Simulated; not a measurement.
# F vacancy in KZnF₃: how the atoms around it move

An F vacancy in KZnF₃, a crystal with space group Pm3̄m: charge state +1, in a supercell of 39 atoms. The atoms were relaxed with r²SCAN.

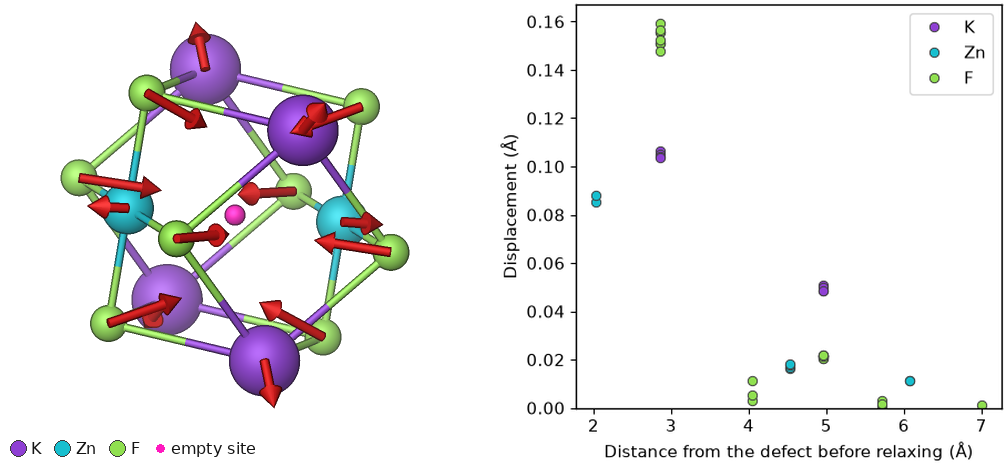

Left: the surroundings of the defect before relaxing, with arrows 9 times as long as the displacements. Right: how far each atom moves.

The nearest neighbours of the empty site are two Zn. Their distance from it grows from 2.02 to 2.11 Å on average. The largest displacement is 0.16 Å; beyond 4.0 Å, half the shortest distance between a defect and its periodic image, no atom moves by more than 0.06 Å.

Run time: 26 s on 4 threads of Arm Neoverse V2, shared host (relaxation of atoms, r2SCAN, K8Zn8F23, 39 atoms, charge +1, k-mesh 1×1×1, cutoff 500 eV).
